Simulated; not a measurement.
# AlN (F-43m): from the cell to its phonons, part 2 of 3

Wanted: phonon frequencies of AlN (F-43m) and what follows from them.

DFT LDA, scalar-relativistic, plane waves, PAW; PAW set soft_1.

So far. Step 3 (Relaxing to small forces for the phonons): The forces vanish by symmetry and the pressure is 0.002 GPa, within the tolerances set. The cell now holds 10.23 Å³/atom. The relaxed cell has a = 4.342 Å (conventional setting).

**4. Linear response at the zone centre**

The zone centre comes first: it holds the modes that light can see, as far as symmetry allows. The response to a homogeneous field gives the Born charges and the dielectric tensor, and its change with displacement the Raman tensors.

input.yaml reads:

```yaml
crystal:
  lattice:
    - [0.0, 2.1710348887, 2.1710348887]
    - [2.1710348887, 0.0, 2.1710348887]
    - [2.1710348887, 2.1710348887, 0.0]
  atoms:
    - { symbol: Al, position: [0.0, 0.0, 0.0] }
    - { symbol: "N", position: [0.75, 0.75, 0.75] }
kpoints:
  mp_grid: { grid: [8, 8, 8] }
hamiltonian:
  xc: lda
  pseudopotentials: { kind: paw, paw: { folder: soft_1 }, xc_functional: pbe }
scf:
  occupations: { method: fixed }
output:
  eigenvalues: true
phonons:
  method: dfpt
  dielectric: true
  rigid_motions: translations
  raman: true
```

Started as:

```sh
$ dft run input.yaml --threads 4 --pin off --max-ram 10240MiB --backend cpu --events-out ev --progress --plain --runs-dir out
```

Numbers of over 12 decimals in the logs are rounded to 6 here.

The program printed:

```text
[...]
Crystal: 2 atoms, lattice volume = 20.466 Å³
Basis set: ecut = 420 eV, 411 PW (Γ), exchange–correlation on 48×48×48 points (8 copies of the dense FFT grid, shifted against one another)
Bands: 8, of which v1, the nominal top of the filled ones, is band 4 counted from 1 (3 counted from 0)
Symmetry: 24 space group operations
k-points: 95 of 512 (irreducible under 4 space group operations, time reversal used)
[...]
SCF iter   1: F=—  HF=-891.330789 eV  |F-HF|=—  |Δ(HF+E_count)|=         —  Δρ=1.37e-1  dr2=4.64e0  ethr=3.10e-3  ⟨swp⟩=4.2  Hψ=4961  notcnv=0  defer=6
[...]
SCF iter   8: F=-889.811042 eV  HF=-889.811042 eV  |F-HF|=3.41e-13  |Δ(HF+E_count)|=  2.14e-10  Δρ=1.38e-7  dr2=1.49e-12  ethr=1.25e-12  ⟨swp⟩=6.0  Hψ=3495  notcnv=0
SCF 1 converged in 8 iterations: F = -889.811042 eV  dr2 = 1.49e-12
[...]
DFPT response loops at Γ: preconditioner auto → none (the input reference at scf.mixing.eps_inf says where Resta's filter doesn't serve); β = 0.50; Broyden in place of MSR1
── the response to a field inside a basis, on 10×10×10 k-points: an SCF that follows is theirs, and a resumed run solves both again ──
Bands: 5, of which v1, the nominal top of the filled ones, is band 4 counted from 1 (3 counted from 0)
k-points: 110
[...]
Eigensolver: Dense (110 Hₖ)
SCF iter   1: F=—  HF=-889.813615 eV  |F-HF|=—  |Δ(HF+E_count)|=         —  Δρ=5.28e-4  dr2=7.20e-6  ethr=1.00e-1
[...]
SCF iter   5: F=-889.813616 eV  HF=-889.813616 eV  |F-HF|=4.55e-13  |Δ(HF+E_count)|=  3.37e-10  Δρ=1.36e-7  dr2=8.84e-13  ethr=3.78e-11
SCF 1 converged in 5 iterations: F = -889.813616 eV  dr2 = 8.84e-13
[...]
SCF converged after 8 iterations
Free energy (F): -889.811042 eV
[...]
Internal energy: -889.811042 eV  (E = F + TS)
E sigma→0 (E₀):  -889.811042 eV
Fermi energy:    6.855952 eV
[...]
--- Band table (eV; the first three rows and the last of 95) ---
[...]
--- Phonons (Γ-DFPT): 2 representative perturbations + reference, on 95 of 512 k-points (Σ response iterations 6) ---
  k mesh reduced under 4 symmetry operations, with k and −k counted as one. Each operation leaves every solved perturbation unchanged. A smaller set is not considered because the run solves the response to a homogeneous field
  ASR residual: 8.136e-5 → 0.000e0 eV/Å²; symmetrization residual: 1.249e-7 eV/Å²
  ASR residual per site (eV/Å²): 2.53e-5 8.14e-5
  Γ frequencies (cm⁻¹): 0.00 0.00 0.00 665.01 665.01 665.01
  ε∞ (high-frequency dielectric tensor):
        4.539382     0.000000    -0.000000
        0.000000     4.539382     0.000000
       -0.000000     0.000000     4.539382
  ε⁰ (static dielectric tensor: ions relaxed, cell fixed):
        8.355364    -0.000000     0.000000
       -0.000000     8.355364     0.000000
        0.000000     0.000000     8.355364
  ε⁰ − ε∞ (ionic part):
        3.815983    -0.000000     0.000000
       -0.000000     3.815983     0.000000
        0.000000     0.000000     3.815983
  softest optical mode at Γ: 665.01 cm⁻¹; the repairs (sum rule, projections) moved no ω² at Γ by more than (1.26 cm⁻¹)²
  Born effective charges Z* (e; rows j = field, columns β = displacement):
    site 0:
         2.54397   -0.00000    0.00000
         0.00000    2.54397    0.00000
         0.00000    0.00000    2.54397
    site 1:
        -2.54397    0.00000   -0.00000
        -0.00000   -2.54397   -0.00000
        -0.00000   -0.00000   -2.54397
  Z* charge neutrality: 8.298e-4 e pre-enforcement
  solved inside a basis spanned on kpoints, on 10×10×10 k-points transformed towards the longest dipole: ε∞ is read to err by 1.1e-2, Z* by 8.8e-3 e (field_mesh: kpoints solves on kpoints); Z* is corrected for what the basis lacks
  Raman tensors (in the event stream and the table raman_tensors.tsv): an entry may err by 7.2e-4 Å², one of the second-order susceptibility by 1.4e-3 pm/V (basis, points and sum rule); their sum over the sites missed zero by 1.375e-6 Å² ahead of its enforcement
  optical modes at Γ without the LO–TO term, one row a degenerate level:
      ω (cm⁻¹)  modes    IR ((D/Å)²/amu)  static Raman (Å⁴/amu)  depolarisation
        665.01      3            48.5799                16.1300           0.750
  optical modes at Γ + LO–TO along q̂ = [1.0000, 0.0000, 0.0000]:
      ω (cm⁻¹)  modes    IR ((D/Å)²/amu)  static Raman (Å⁴/amu)  depolarisation
        665.01      2            32.3866                10.7533           0.750
        902.22      1            16.1933                 4.9432           0.750
  optical modes at Γ + LO–TO along q̂ = [0.0000, 1.0000, 0.0000]:
      ω (cm⁻¹)  modes    IR ((D/Å)²/amu)  static Raman (Å⁴/amu)  depolarisation
        665.01      2            32.3866                10.7533           0.750
        902.22      1            16.1933                 4.9432           0.750
  optical modes at Γ + LO–TO along q̂ = [0.0000, 0.0000, 1.0000]:
      ω (cm⁻¹)  modes    IR ((D/Å)²/amu)  static Raman (Å⁴/amu)  depolarisation
        665.01      2            32.3866                10.7533           0.750
        902.22      1            16.1933                 4.9432           0.750
```

The job ended after 12 s (4 threads of AMD EPYC 9R14 (Zen 4), shared host; peak memory 0.67 GiB).

In the SCF lines HF is the Harris–Foulkes energy and dr2 the Hartree energy of the density residual, in eV; the loop may stop once dr2 is under the threshold and the program's other checks hold. Hψ counts applications of the Hamiltonian.

Numbers from this step:

| Item | Value |
| --- | --- |
| sum-rule residual before enforcement | 8.14e-5 eV/Å² |
| miss of the charge sum rule | 8.30e-4 e |
| estimated error of the dielectric tensor | 0.01139 |
| estimated error of the Born charges | 0.008841 e |
| point group | -43m |
| highest optical mode at the zone centre (no LO-TO term) | 665.0 cm⁻¹ |
| lowest optical zone-centre mode | 665.0 cm⁻¹ |
| mean high-frequency dielectric constant | 4.539 |
| largest Born charge (third of the trace) | 2.544 e |
| mean static dielectric constant | 8.355 |
| top of the zone-centre spectrum with the field | 902.2 cm⁻¹ |

Without the LO-TO term. Patterns of degenerate modes are one choice out of their space. The modes at Γ (shares of kinetic energy by element, %):

```csv
mode,frequency (cm⁻¹),symmetry,Al %,N %
1,0.0,acoustic,66,34
2,0.0,acoustic,66,34
3,0.0,acoustic,66,34
4,665.0,T2,34,66
5,665.0,T2,34,66
6,665.0,T2,34,66
```

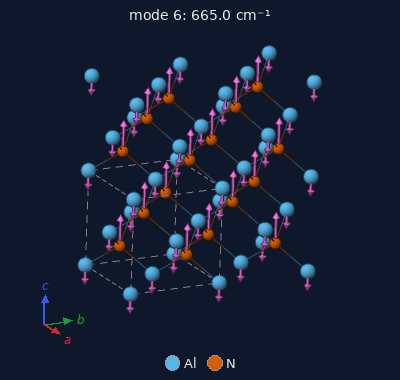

Displacement patterns of mode 6 at Γ; arrows are exaggerated. Bonds to atoms that aren't drawn are left out. 1×2×2 conventional cells are drawn. Some periodic images of atoms are drawn too.

Optical modes at the zone centre, without and with the macroscopic field of the longitudinal modes; each column is sorted by frequency, so a row need not hold one and the same mode. Modes with and without the field, by row:

```csv
rank among optical modes,no field (cm⁻¹),"q along (1, 0, 0) (cm⁻¹)"
1,665,665
2,665,665
3,665,902.2
```

Born charge (rows field, columns displacement) (e), principal values of the symmetric part by kind of site:

```csv
atom,atoms with these values,low,middle,high,mean
Al1,1,2.54,2.54,2.54,2.54
N2,1,-2.54,-2.54,-2.54,-2.54
```

In full for N2:

```
-2.54  0.00  0.00
 0.00 -2.54  0.00
 0.00  0.00 -2.54
```

High-frequency dielectric tensor:

```
4.54 0.00 0.00
0.00 4.54 0.00
0.00 0.00 4.54
```

Static dielectric tensor (ions relaxed, fixed cell):

```
8.36 0.00 0.00
0.00 8.36 0.00
0.00 0.00 8.36
```

Transverse modes. Lines of the infrared spectrum (strongest = 100):

```csv
position (cm⁻¹),label,relative intensity
665,T2,100
```

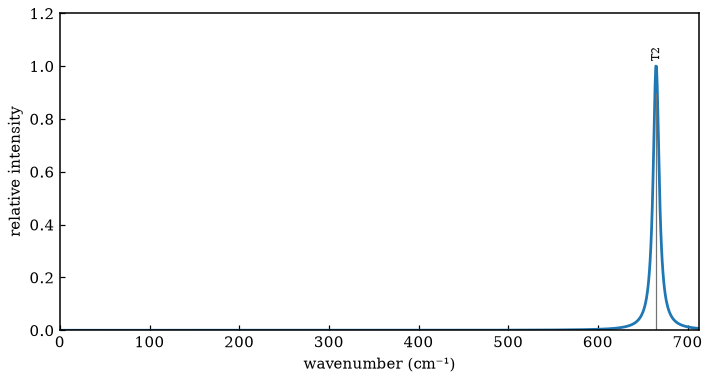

The infrared spectrum, broadened with Lorentzians of width 8 cm⁻¹; bars mark the lines.

Activity x (w_L - w)^4 (n + 1)/w, 532 nm, 300 K; modes without the macroscopic field alone. Raman lines, with heights relative to the strongest:

```csv
position (cm⁻¹),label,relative intensity
665,T2,100
```

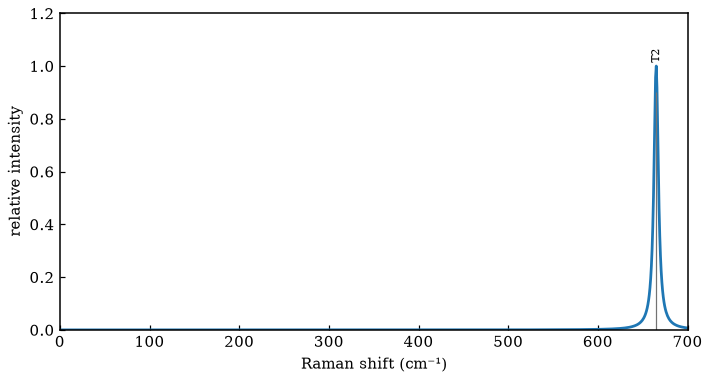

The Raman spectrum, broadened with Lorentzians of width 6 cm⁻¹; bars mark the lines.

Static second-order susceptibility (pm/V), twice the coefficient d of second-harmonic generation. Second order susceptibility, by row:

```csv
field along,xx,yy,zz,yz,xz,xy
x,0,0,0,0.39,0,0
y,0,0,0,0,0.39,0
z,0,0,0,0,0,0.39
```

Before it was imposed, the acoustic sum rule was missed by 8.1e-5 eV/Å² and the charge sum rule by 8.3e-4 e. Small misses are needed for a sound result but don't prove that mesh and cutoff are converged. The lowest optical mode is real, 665 cm⁻¹.

**5. Phonons on a q mesh**

Stability and thermal properties need the whole zone. Linear response on a 4×4×4 q mesh gives force constants as far as a supercell of that size would, and the tensors from the zone-centre run are typed in so that the long-range dipole term is interpolated apart.

input.yaml, the sections that differ from step 4:

```yaml
phonons:
  method: dfpt
  qmesh: [4, 4, 4]
  temperatures: { t_max: 1000, t_step: 50 }
  qpath:
    path:
      - [[0.0, 0.0, 0.0], [-0.5, -0.5, 0.0], [-0.375, -0.375, 0.25]]
      - [[-0.375, 0.0, 0.375], [0.0, 0.0, 0.0], [0.0, 0.0, 0.5], [-0.5, -0.25, 0.25], [-0.5, -0.5, 0.0]]
    npoints: 10
  non_analytic_term:
    high_frequency_dielectric_tensor: [[4.5394, 0.0, 0.0], [0.0, 4.5394, 0.0], [0.0, 0.0, 4.5394]]
    born_effective_charges:
      - { species: Al, tensor: [[2.544, 0.0, 0.0], [0.0, 2.544, 0.0], [0.0, 0.0, 2.544]] }
      - { species: "N", tensor: [[-2.544, 0.0, 0.0], [0.0, -2.544, 0.0], [0.0, 0.0, -2.544]] }
    source: "zone-centre run at this cell"
# crystal, kpoints, hamiltonian, scf, output: as in step 4
```

The program printed:

```text
Warning: phonons: the dynamical matrix that this run interpolates holds no multipole term above the dipole-dipole one, and a site of this crystal is no centre of inversion, so its interpolated transverse optical and acoustic branches and sound speeds can stay off near Gamma, and the density of states and the thermodynamics with them. What a run solves at a wave vector of phonons.qpoints, Gamma apart, where the deck admits one, is free of this, and under fd what a larger phonons.supercell samples
[...]
Crystal: 2 atoms, lattice volume = 20.466 Å³
Basis set: ecut = 420 eV, 411 PW (Γ), exchange–correlation on 48×48×48 points (8 copies of the dense FFT grid, shifted against one another)
Bands: 8, of which v1, the nominal top of the filled ones, is band 4 counted from 1 (3 counted from 0)
Symmetry: 24 space group operations
k-points: 29 of 512 (time reversal used)
[...]
SCF iter   1: F=—  HF=-891.330786 eV  |F-HF|=—  |Δ(HF+E_count)|=         —  Δρ=1.37e-1  dr2=4.64e0  ethr=3.10e-3  ⟨swp⟩=4.2  Hψ=1518  notcnv=0  defer=3
[...]
SCF iter   8: F=-889.811042 eV  HF=-889.811042 eV  |F-HF|=5.68e-13  |Δ(HF+E_count)|=  2.16e-10  Δρ=1.35e-7  dr2=1.45e-12  ethr=1.00e-12  ⟨swp⟩=4.6  Hψ=1194  notcnv=0
SCF 1 converged in 8 iterations: F = -889.811042 eV  dr2 = 1.45e-12
[...]
NSCF: frozen V_eff on 29 k-points
[...]
DFPT response loops at q = (0, 0, 0) (fractional): preconditioner auto → none (the input reference at scf.mixing.eps_inf says where Resta's filter doesn't serve); β = 0.50; Broyden in place of MSR1
[...]
SCF converged after 8 iterations
Free energy (F): -889.811042 eV
[...]
Internal energy: -889.811042 eV  (E = F + TS)
E sigma→0 (E₀):  -889.811042 eV
Fermi energy:    6.855952 eV
[...]
--- Band table (eV; the first three rows and the last of 29) ---
[...]
--- Phonons (Γ-DFPT): 2 representative perturbations + reference (Σ response iterations 6) ---
  ASR residual: 7.630e-5 → 0.000e0 eV/Å²; symmetrization residual: 4.199e-7 eV/Å²
  ASR residual per site (eV/Å²): 2.07e-5 7.63e-5
  Γ frequencies (cm⁻¹): 0.00 0.00 0.00 665.01 665.01 665.01
--- Phonons (arbitrary-q DFPT): 8 irreducible q on the 4×4×4 mesh ---
  q = [0.0000, 0.0000, 0.0000] (star 1, of the zone-centre solve; hermiticity 5.60e-8, symmetrization 1.08e-14): -0.00 -0.00 0.00 665.01 665.01 665.01
  q = [0.0000, 0.0000, 0.2500] (star 8, 2 solved perturbations on 288 of 512 k-point pairs; hermiticity 4.15e-8, symmetrization 5.61e-15): 163.96 163.96 369.54 660.98 660.98 844.07
[...]
q = [0.0000, 0.2500, 0.2500] (star 6, 4 solved perturbations in 528 linear systems a pass and spin channel, the states on 164 of 512 k-point pairs; hermiticity 3.60e-8, symmetrization 3.43e-15): 247.34 247.34 351.52 669.10 669.10 845.88
[...]
sum rule: each row above includes the acoustic sum rule's correction from the zone centre's row sums; it moved no ω² by more than (1.22 cm⁻¹)²
  mesh force constants: q→R imaginary residual 3.66e-18; ASR residual 7.630e-5 → 0.000e0 eV/Å²; symmetrization residual 1.421e-14 eV/Å²
  interpolated dispersion: 63 rows × 6 modes
  density of states and harmonic sums: on the 24×24×24 q-mesh, interpolated from the force constants of a 4×4×4 supercell (with the dipole–dipole term of supplied tensors)
  largest difference from the sums on the solved wave vectors: F 7.25e-3 eV, S 1.13e-5 and C_V 3.94e-6 eV/K
  zero-point energy: 0.196130 eV/cell   skipped modes (ω ≤ 0): 3   left out of the sums: 3.62e-5 of the cell's modes: C_V's classical limit lies that fraction below 3 k_B per atom; for a crystal, a wire or a layer, F and S can be off by more, and a phonons.interpolated_qmesh denser along its periods is the remedy for the sampling
```

Run time: 9.8 s. Hardware: 4 threads; peak memory 0.61 GiB; 35 s of CPU time.

Numbers from this step:

```
sum-rule residual before enforcement                       : 7.63e-5 eV/Å²
lowest frequency on the path                               : 0 cm⁻¹
highest frequency on the path or at a solved wavevector    : 902.2 cm⁻¹
mean frequency                                             : 527.3 cm⁻¹
Debye temperature (second moment)                          : 1046 K
logarithmic mean frequency                                 : 481.6 cm⁻¹
lowest mode on the q mesh (acoustic modes at Γ apart)      : 164.0 cm⁻¹
zero-point energy per atom                                 : 98.06 meV
heat capacity at 300 K                                     : 15.03 J/(mol atoms K)
vibrational entropy at 300 K                               : 10.16 J/(mol atoms K)
edges of the widest gap between branches, on path and mesh : 591.1, 653.3 cm⁻¹
```

Frequencies (cm⁻¹) solved at each irreducible wavevector; negative means imaginary. Frequencies by wavevector, by row:

```csv
q in reciprocal lattice units,star,mode 1,mode 2,mode 3,mode 4,mode 5,mode 6
0 0 0,1,0,0,0,665,665,665
0 0 0.25,8,164,164,369.5,661,661,844.1
0 0 -0.5,4,226.6,226.6,583.5,655.6,655.6,733.7
0 0.25 0.25,6,247.3,247.3,351.5,669.1,669.1,845.9
0 0.25 -0.5,24,294.5,364.5,511.4,662.4,683.3,744.9
0 0.25 -0.25,12,240.1,363.2,459.5,653.5,689.7,770.5
0 -0.5 -0.5,3,337.9,337.9,591.1,669,669,719
0.25 -0.5 -0.25,6,373.1,419.2,511.8,661.5,673.8,725.3
```

Interpolated from a 4×4×4 q mesh, with the LO-TO term (at Γ the limit along the path; where Γ stands inside the path, tables give the limit on arrival). Phonon branches along the path, in cm⁻¹:

```csv
point,branch 1,branch 2,branch 3,branch 4,branch 5,branch 6
Γ,0,0,0,665,665,902
X,338,338,591,669,669,719
U,314,419,534,661,673,729
jump to K,314,419,534,661,673,729
Γ,0,0,0,665,665,902
L,227,227,584,656,656,734
W,373,419,512,662,674,725
X,338,338,591,669,669,719
```

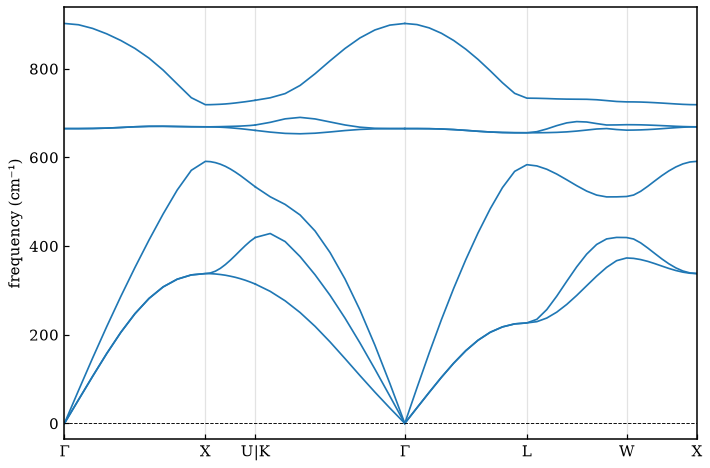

Phonon branches along the path.

The phonon density of states has structure finer than the step of the table below, so its rows give means over 50 cm⁻¹, whole bins alone (the curve runs from 5 to 905 cm⁻¹). Peaks (cm⁻¹: height): 335.0: 0.0128, 515.0: 0.0133, 665.0: 0.0814, 735.0: 0.0248.

Tetrahedra on a 24×24×24 mesh, mean over bins of 10 cm-1. Interpolated from a 4×4×4 q mesh. Phonon density of states against wavenumber; means over each step:

```csv
wavenumber (cm⁻¹),phonon density of states (1/cm⁻¹/cell)
50,2.0e-4
100,8.1e-4
150,0.00192
200,0.00437
250,0.00898
300,0.0110
350,0.00996
400,0.00683
450,0.00303
500,0.00793
550,0.00473
600,2.2e-4
650,0.0290
700,0.0120
750,0.0116
800,0.00427
850,0.00250
```

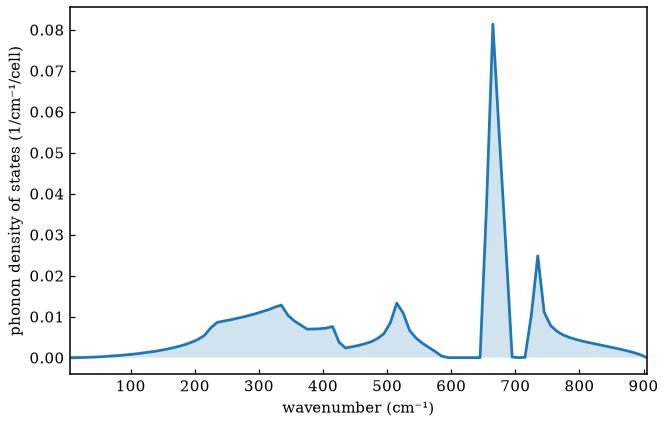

Phonon density of states against wavenumber.

[end of part 2 of 3]

[Logs are printed without paths, hosts, clocks, repeated set-up lines and the standing remarks that a program may print on its own settings, such as how far it seeks lower states.]

[Hosts, paths, dates, database ids (printed as entryN), source tags and the programs' standing remarks are cut or masked in the printed files.]
